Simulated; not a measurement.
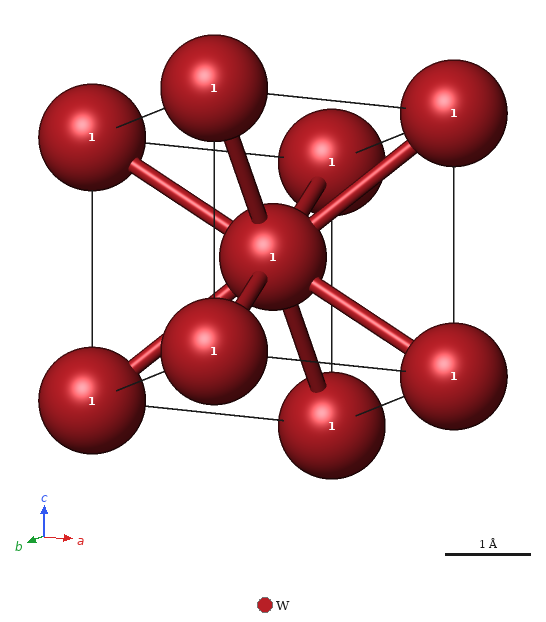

Fig. 1: The input geometry (ball-and-stick view of the cell 2 times as large as that of the calculation, set on its symmetry axes, seen at an oblique angle; atoms are numbered from 1 in the order of the input). An atom can appear more than once, as a periodic image. Near neighbours in the periodic cell (some may lie outside the picture): W has 8 W at 2.77 Å.

**Geometry relaxation, with input and output: W**

System: W (1 atom in the cell).
Method: DFT, PBE, plane waves, PAW, no spin polarisation.

The structure derives from an entry of the Crystallography Open Database. Figures and captions count atoms from 1; the log counts them from 0 in places.

**Log**
```
Engine: dft, x86_64-unknown-linux-gnu
Pseudopotentials: kind: paw
Pseudopotential: W, paw, valence charge 14, recommended cutoff 420 eV (normal), W.paw
Functional definition: PBE
  parameter kappa = 0.804
  parameter beta = 0.06672455060314922
  exchange = pbe_x(kappa = kappa, mu = beta*pi^2/3)
  correlation = pbe_c(beta = beta)
Crystal: 1 atoms, lattice volume = 16.301 Å³
Basis set: ecut = 420 eV, 321 PW (Γ), exchange–correlation on 40×40×40 points (8 copies of the dense FFT grid, shifted against one another)
Bands: 11, of which v1, the nominal top of the filled ones, is band 7 counted from 1 (6 counted from 0)
Symmetry: 48 space group operations
Space group: Im-3m (ITA 229), of the structure as read, at distance tolerance 2.5e-5 Å
k-points: 195 of 5832
Non-local potential: W, projectors of the file, l = 0: 3, l = 1: 2, l = 2: 2, l = 3: 1
PAW form: soft (Blöchl's): semilocal exchange-correlation on the pseudo side does not see the compensation charge
PAW one-centre angular grid: W, 590 points (default); XC on 64 Gauss nodes
Initial density: superposition of atomic densities (neutral atoms: chi_scale 0, normalization atom), corrected by the library's trained network
Initial wavefunctions: pseudopotential atomic-orbital guess
Functional: x = pbe(κ = 0.804, μ = 0.2195149727645171), c = pbe(β = 0.06672455060314922)
SCF iter   1: F=—  HF=-10384.818322 eV  |F-HF|=—  |Δ(HF+E_count)|=         —  Δρ=1.61e-3  dr2=1.70e-4  ethr=1.77e-3  ⟨swp⟩=5.0  Hψ=11235  notcnv=0
preconditioner: auto → none  [metal: Δε(μ)=0.021 eV  Ē_g=8.795 eV  σ=0.100 eV  W_gap=0.12  n_scr=0 (ndim 8)  ℏωp=22.5 eV  f_vac=0.000  D(μ)=0.72/eV (n_scr^D=12)]
SCF iter   2: F=—  HF=-10384.818050 eV  |F-HF|=—  |Δ(HF+E_count)|=   2.73e-4  Δρ=7.90e-4  dr2=3.06e-5  ethr=1.21e-6  ⟨swp⟩=2.5  Hψ=4897  notcnv=0
SCF iter   3: F=—  HF=-10384.818080 eV  |F-HF|=—  |Δ(HF+E_count)|=   2.99e-5  Δρ=1.43e-4  dr2=2.14e-6  ethr=2.19e-7  ⟨swp⟩=2.0  Hψ=3240  notcnv=0
SCF iter   4: F=—  HF=-10384.818080 eV  |F-HF|=—  |Δ(HF+E_count)|=   1.52e-7  Δρ=1.01e-4  dr2=1.32e-6  ethr=1.53e-8  ⟨swp⟩=2.0  Hψ=3506  notcnv=0
SCF iter   5: F=—  HF=-10384.818079 eV  |F-HF|=—  |Δ(HF+E_count)|=   4.52e-7  Δρ=4.89e-5  dr2=3.09e-7  ethr=9.45e-9  ⟨swp⟩=2.0  Hψ=3153  notcnv=0
SCF iter   6: F=-10384.818079 eV  HF=-10384.818079 eV  |F-HF|=1.56e-8  |Δ(HF+E_count)|=   1.28e-7  Δρ=1.22e-5  dr2=1.94e-8  ethr=7.14e-10  ⟨swp⟩=5.6  Hψ=10089  notcnv=0
SCF 1 converged in 6 iterations: F = -10384.818079 eV  dr2 = 1.94e-8
  greatest PAW one-centre occupation: 1.000 electrons in one spin orbital (limit 2), on the W atom at site 0 (counted from 0), in its partial waves of l = 0
relax step   1: F+E_penalty+E_count = -10384.81807920 eV  Δ(F+E_penalty+E_count) = +0.000e0 eV  max|allowed force component| = 0.000e0 eV/Å  Δτ_max = 0.0000 Å  P = -3.096 GPa  Ω = 16.301 Å³  (6 SCF iters, dr2 threshold 1.00e-7 eV, accepted)
Crystal: 1 atoms, lattice volume = 15.641 Å³
Initial density: handed on by an earlier stage of this run
Initial wavefunctions: those handed on with the density
iter 1 solved again at ethr=5.56e-7 eV; its pass at ethr=3.10e-3 eV (dr2=7.78e-5 eV) is discarded
SCF iter   1: F=—  HF=-10384.804836 eV  |F-HF|=—  |Δ(HF+E_count)|=         —  Δρ=1.48e-3  dr2=8.36e-5  ethr=5.56e-7  ⟨swp⟩=2.2  Hψ=16055  notcnv=0
preconditioner: auto → none  [metal: Δε(μ)=0.015 eV  Ē_g=9.189 eV  σ=0.100 eV  W_gap=0.09  n_scr=0 (ndim 8)  ℏωp=23.0 eV  f_vac=0.000  D(μ)=0.68/eV (n_scr^D=0)]
SCF iter   2: F=—  HF=-10384.804894 eV  |F-HF|=—  |Δ(HF+E_count)|=   5.79e-5  Δρ=7.46e-4  dr2=2.04e-5  ethr=5.56e-7  ⟨swp⟩=1.5  Hψ=2644  notcnv=0
SCF iter   3: F=—  HF=-10384.804918 eV  |F-HF|=—  |Δ(HF+E_count)|=   2.42e-5  Δρ=7.02e-5  dr2=4.40e-7  ethr=1.46e-7  ⟨swp⟩=2.1  Hψ=2422  notcnv=0
SCF iter   4: F=-10384.804918 eV  HF=-10384.804918 eV  |F-HF|=1.41e-9  |Δ(HF+E_count)|=   7.43e-8  Δρ=1.16e-5  dr2=5.89e-9  ethr=7.14e-10  ⟨swp⟩=6.0  Hψ=10645  notcnv=0
SCF 2 converged in 4 iterations: F = -10384.804918 eV  dr2 = 5.89e-9
relax step   2: F+E_penalty+E_count = -10384.80491783 eV  Δ(F+E_penalty+E_count) = +1.316e-2 eV  max|allowed force component| = 0.000e0 eV/Å  Δτ_max = 0.0000 Å  P = +10.111 GPa  Ω = 15.641 Å³  energy of the carried Pulay correction = +3.023e-4 eV  (4 SCF iters, dr2 threshold 1.00e-7 eV, rejected (line search))
Crystal: 1 atoms, lattice volume = 16.141 Å³
iter 1 solved again at ethr=5.19e-7 eV; its pass at ethr=3.10e-3 eV (dr2=7.26e-5 eV) is discarded
SCF iter   1: F=—  HF=-10384.819740 eV  |F-HF|=—  |Δ(HF+E_count)|=         —  Δρ=1.13e-3  dr2=5.09e-5  ethr=5.19e-7  ⟨swp⟩=2.3  Hψ=15457  notcnv=0
preconditioner: auto → none  [metal: Δε(μ)=0.020 eV  Ē_g=8.892 eV  σ=0.100 eV  W_gap=0.11  n_scr=0 (ndim 8)  ℏωp=22.6 eV  f_vac=0.000  D(μ)=0.71/eV (n_scr^D=12)]
SCF iter   2: F=—  HF=-10384.819774 eV  |F-HF|=—  |Δ(HF+E_count)|=   3.42e-5  Δρ=5.68e-4  dr2=1.24e-5  ethr=3.63e-7  ⟨swp⟩=1.2  Hψ=2386  notcnv=0
SCF iter   3: F=—  HF=-10384.819788 eV  |F-HF|=—  |Δ(HF+E_count)|=   1.41e-5  Δρ=5.70e-5  dr2=3.22e-7  ethr=8.89e-8  ⟨swp⟩=2.2  Hψ=2560  notcnv=0
SCF iter   4: F=—  HF=-10384.819788 eV  |F-HF|=—  |Δ(HF+E_count)|=   3.75e-7  Δρ=8.35e-6  dr2=3.22e-9  ethr=2.30e-9  ⟨swp⟩=2.0  Hψ=3228  notcnv=0
SCF iter   5: F=—  HF=-10384.819788 eV  |F-HF|=—  |Δ(HF+E_count)|=  2.64e-10  Δρ=5.75e-7  dr2=2.40e-11  ethr=2.30e-11  ⟨swp⟩=2.1  Hψ=3483  notcnv=0
SCF iter   6: F=-10384.819788 eV  HF=-10384.819788 eV  |F-HF|=5.46e-12  |Δ(HF+E_count)|=  5.46e-12  Δρ=3.00e-8  dr2=1.37e-13  ethr=1.00e-12  ⟨swp⟩=5.5  Hψ=7777  notcnv=0
SCF 3 converged in 6 iterations: F = -10384.819788 eV  dr2 = 1.37e-13
relax step   3: F+E_penalty+E_count = -10384.81978753 eV  Δ(F+E_penalty+E_count) = -1.708e-3 eV  max|allowed force component| = 0.000e0 eV/Å  Δτ_max = 0.0000 Å  P = -0.161 GPa  Ω = 16.141 Å³  energy of the carried Pulay correction = +7.200e-5 eV  (6 SCF iters, accepted)
Crystal: 1 atoms, lattice volume = 16.133 Å³
iter 1 solved again at ethr=3.43e-10 eV; its pass at ethr=3.10e-3 eV (dr2=4.81e-8 eV) is discarded
SCF iter   1: F=—  HF=-10384.819797 eV  |F-HF|=—  |Δ(HF+E_count)|=         —  Δρ=1.91e-5  dr2=1.46e-8  ethr=3.43e-10  ⟨swp⟩=2.2  Hψ=14158  notcnv=0
preconditioner: auto → none  [metal: Δε(μ)=0.019 eV  Ē_g=8.896 eV  σ=0.100 eV  W_gap=0.11  n_scr=0 (ndim 8)  ℏωp=22.6 eV  f_vac=0.000  D(μ)=0.71/eV (n_scr^D=12)]
SCF iter   2: F=-10384.819796 eV  HF=-10384.819796 eV  |F-HF|=3.91e-9  |Δ(HF+E_count)|=   1.38e-6  Δρ=9.65e-6  dr2=3.60e-9  ethr=1.04e-10  ⟨swp⟩=3.1  Hψ=5707  notcnv=0
SCF 4 converged in 2 iterations: F = -10384.819796 eV  dr2 = 3.60e-9
relax step   4: F+E_penalty+E_count = -10384.81979577 eV  Δ(F+E_penalty+E_count) = -8.243e-6 eV  max|allowed force component| = 0.000e0 eV/Å  Δτ_max = 0.0000 Å  P = +0.003 GPa  Ω = 16.133 Å³  energy of the carried Pulay correction = +7.594e-5 eV  (2 SCF iters, dr2 threshold 6.51e-8 eV, accepted)
Initial wavefunctions: pseudopotential atomic-orbital guess (no wavefunctions were taken with the density)
iter 1 solved again at ethr=4.07e-8 eV; its pass at ethr=3.10e-3 eV (dr2=5.69e-6 eV) is discarded
SCF iter   1: F=—  HF=-10384.819723 eV  |F-HF|=—  |Δ(HF+E_count)|=         —  Δρ=2.54e-5  dr2=1.89e-8  ethr=4.07e-8  ⟨swp⟩=3.0  Hψ=17432  notcnv=0
SCF iter   2: F=—  HF=-10384.819721 eV  |F-HF|=—  |Δ(HF+E_count)|=   1.49e-6  Δρ=1.17e-5  dr2=3.41e-9  ethr=1.35e-10  ⟨swp⟩=2.3  Hψ=3458  notcnv=0
SCF iter   3: F=—  HF=-10384.819721 eV  |F-HF|=—  |Δ(HF+E_count)|=   2.25e-9  Δρ=1.09e-6  dr2=4.57e-11  ethr=2.44e-11  ⟨swp⟩=2.6  Hψ=3441  notcnv=0
SCF iter   4: F=-10384.819721 eV  HF=-10384.819721 eV  |F-HF|=0.00e0  |Δ(HF+E_count)|=  4.91e-11  Δρ=2.51e-7  dr2=1.85e-12  ethr=1.00e-12  ⟨swp⟩=6.2  Hψ=8873  notcnv=0
SCF 5 converged in 4 iterations: F = -10384.819721 eV  dr2 = 1.85e-12
relax step   5: F+E_penalty+E_count = -10384.81972135 eV  Δ(F+E_penalty+E_count) = +7.442e-5 eV  max|allowed force component| = 0.000e0 eV/Å  Δτ_max = 0.0000 Å  P = +0.003 GPa  Ω = 16.133 Å³  stress off target by 3.50e-3 GPa  SCF on the basis re-selected at this cell (its energy is not comparable with the rows above)  (4 SCF iters)
```

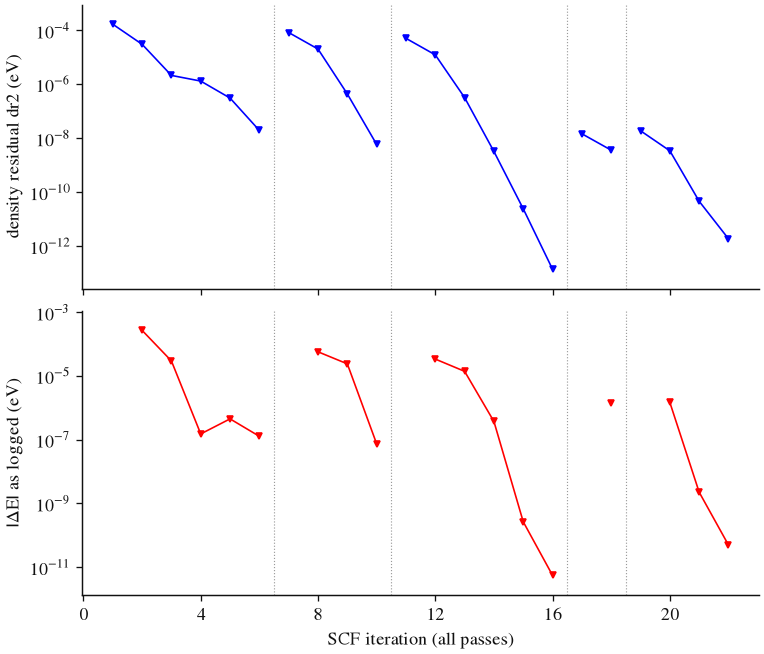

Fig. 2: Convergence of the self-consistent field: density residual dr2 and size of the energy change against the SCF iteration. The dotted lines part the SCF passes of the relaxation: geometry steps, rejected trials and re-solves on a re-selected basis. The 5 passes take 2 to 6 iterations each, 22 in all.

```
basis re-selected at this cell: Δ(F+E_penalty+E_count) = +7.442e-5 eV, ΔP = +0.001 GPa vs the last step (what re-selecting the basis moved, of the pressure what is left beyond the Pulay correction that the steps carried, after the strain that the cell walked since its last selection, with what the two solves' SCF thresholds leave and, on support functions, any second-order correction that the steps lacked; it is no measure of the basis error at this ecutwfc). This SCF's stress stands 3.50e-3 GPa from its target on what of the cell is left free (relax.cell.stress_tol is 5.00e-2 GPa) and its largest allowed force component is 0.00e0 eV/Å (relax.f_tol is 5.00e-3 eV/Å): within both
SCF converged after 4 iterations
Free energy (F): -10384.819721 eV
Harris-Foulkes:  -10384.819721 eV  (|F-HF|=0.00e0)
Internal energy: -10384.816174 eV  (E = F + TS)
E sigma→0 (E₀):  -10384.817948 eV
Entropy (-TS):   -0.003548 eV (-3.548 meV/atom)
Fermi energy:    22.175911 eV
--- Per-component energies (eV) ---
  E_band       = -87.385726
  E_kinetic    = 449.518672
  E_local      = -610.816925  (includes V_loc(G=0)·N_el)
  E_nonlocal   = 0.288982
  E_hartree    = 218.569327
  E_xc         = -266.832477
  E_vxc        = -238.646893  (∫ρ·V_xc dr)
  E_paw        = -8562.393005  (= ΣΔE_a)
  E_vpaw       = -124.868158  (= ΣTr[D̂ρ^β])
  E_aug_tail   = -0.000063  (compensation charges beyond the density's cutoff)
  E_ewald      = -1613.150684
  E_smearing   = -0.003548  (= −TS)
  E_closure    = 0.000000  (closes the sum)
  Σ components = -10384.819721   (vs F -10384.819721, Δ=0.00e0)
--- Forces (eV/Å), atoms counted from 1 ---
  atom   1  W     -0.00000000     0.00000000     0.00000000
  max |Σ_I F_I| component: 5.34e-32 eV/Å
--- Stress (GPa, compression-positive) ---
        0.003497       0.000000       0.000000
       -0.000000       0.003497      -0.000000
       -0.000000      -0.000000       0.003497
  P = ⅓ Tr σ = 0.0035 GPa (0.035 kbar)
--- Band table (eV; the first three rows and the last of 195) ---
  k-point 0: bands = ["-51.9471", "-15.5731", "-15.5731", "-15.5731", "12.6441", "20.9698", "20.9698", "20.9698", "24.3885", "24.3885", "36.6466"]
  k-point 1: bands = ["-51.9434", "-15.6128", "-15.5855", "-15.5733", "12.7909", "20.8810", "20.9507", "21.1114", "24.2457", "24.3901", "36.7707"]
  k-point 2: bands = ["-51.9326", "-15.7259", "-15.6212", "-15.5738", "13.2155", "20.6353", "20.8668", "21.5318", "23.9384", "24.4014", "37.0807"]
  k-point 194: bands = ["-51.7291", "-16.4290", "-16.4290", "-16.4290", "16.4788", "16.4788", "27.2133", "27.2133", "27.2133", "30.2823", "30.2823"]
--- Relaxed structure (4 steps of the walk, 3 accepted, 1 SCFs on fresh bases) ---
  F+E_penalty+E_count = -10384.81972135 eV   max|allowed force component| = 0.000e0 eV/Å   (the final SCF, on the basis selected at the relaxed cell)
  cell:  # Å, volume = 16.1328 Å³
    - [-1.591779322161138, 1.591779322161138, 1.591779322161138]
    - [1.591779322161138, -1.591779322161138, 1.591779322161138]
    - [1.591779322161138, 1.591779322161138, -1.591779322161138]
  atoms:
    - { symbol: W, position: [0.0, 0.0, 0.0] }
```

**Trajectory as extended XYZ (Å, eV, eV/Å), 5 frames, from step=1 to step=5**
```
1
Lattice="-1.5973 1.5973 1.5973 1.5973 -1.5973 1.5973 1.5973 1.5973 -1.5973" Properties=species:S:1:pos:R:3:forces:R:3 step=1 energy=-10384.81808 pressure_GPa=-3.10
W     0.0000    0.0000    0.0000    0.0000   0.0000   0.0000
1
Lattice="-1.5754 1.5754 1.5754 1.5754 -1.5754 1.5754 1.5754 1.5754 -1.5754" Properties=species:S:1:pos:R:3:forces:R:3 step=2 energy=-10384.80492 pressure_GPa=10.11 accepted=F
W     0.0000    0.0000    0.0000    0.0000   0.0000   0.0000
1
Lattice="-1.5921 1.5921 1.5921 1.5921 -1.5921 1.5921 1.5921 1.5921 -1.5921" Properties=species:S:1:pos:R:3:forces:R:3 step=3 energy=-10384.81979 pressure_GPa=-0.16
W     0.0000    0.0000    0.0000    0.0000   0.0000   0.0000
1
Lattice="-1.5918 1.5918 1.5918 1.5918 -1.5918 1.5918 1.5918 1.5918 -1.5918" Properties=species:S:1:pos:R:3:forces:R:3 step=4 energy=-10384.81980 pressure_GPa=0.00
W     0.0000    0.0000    0.0000    0.0000   0.0000   0.0000
1
Lattice="-1.5918 1.5918 1.5918 1.5918 -1.5918 1.5918 1.5918 1.5918 -1.5918" Properties=species:S:1:pos:R:3:forces:R:3 step=5 energy=-10384.81972 pressure_GPa=0.00
W     0.0000    0.0000    0.0000    0.0000   0.0000   0.0000
```

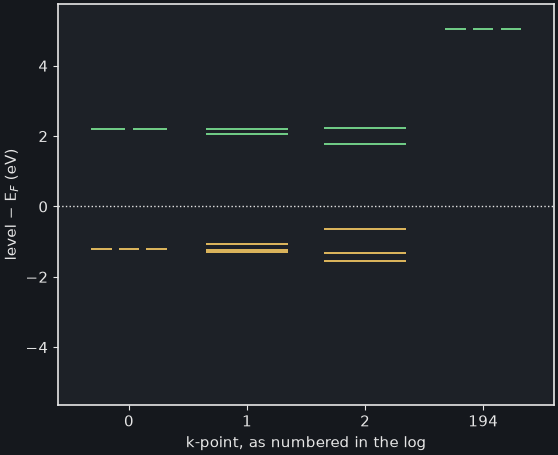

Fig. 3: Kohn–Sham levels near the Fermi level (dotted) at the few k-points that the log prints; levels within 0.02 eV of each other stand side by side. The system is metallic on the full mesh.

This output came from the following input.

**Input**
```yaml
crystal:
  lattice:
    - [-1.5973, 1.5973, 1.5973]
    - [1.5973, -1.5973, 1.5973]
    - [1.5973, 1.5973, -1.5973]
  atoms:
    - { symbol: W, position: [0.0, 0.0, 0.0] }
kpoints:
  mp_grid: { grid: [18, 18, 18] }
hamiltonian:
  xc: pbe
scf:
  occupations: { method: gaussian, width: 0.1 }
output:
  forces: true
  eigenvalues: true
  stress: true
relax:
  adjacent_minimum: "off"
  f_tol: 0.005
  max_steps: 80
  cell: { stress_tol: 0.05 }
accuracy: medium
```

Command:
```bash
dft run input.yaml --threads 2 --pin off --max-ram 5120MiB --backend cpu --events-out ev --progress --plain --runs-dir out
```

**Summary**

- outcome: converged
- space group (tolerance 0.01 Å): Im-3m (229)
- electrons treated: 14
- free energy: −10384.8197 eV
- Fermi energy: 22.176 eV
- gap on the k-point mesh: none (metallic)
- pressure: 0.00 GPa
- final volume: 16.13 Å³
- largest force (length of the vector) at the end: under 0.001 eV/Å
- final cell: a = 2.757 Å, b = 2.757 Å, c = 2.757 Å, α = 109.47°, β = 109.47°, γ = 109.47°
- hardware: 2 threads of AMD EPYC (Zen 3), 32 GiB of memory available, shared host
- wall time: 5.3 s (CPU time 9.9 s)
- peak memory: 0.38 GiB

**Notes**

Settings chosen away from the usual ones: accuracy set to medium; basis.ecutwfc removed. Spin–orbit coupling is left out, which matters for W.
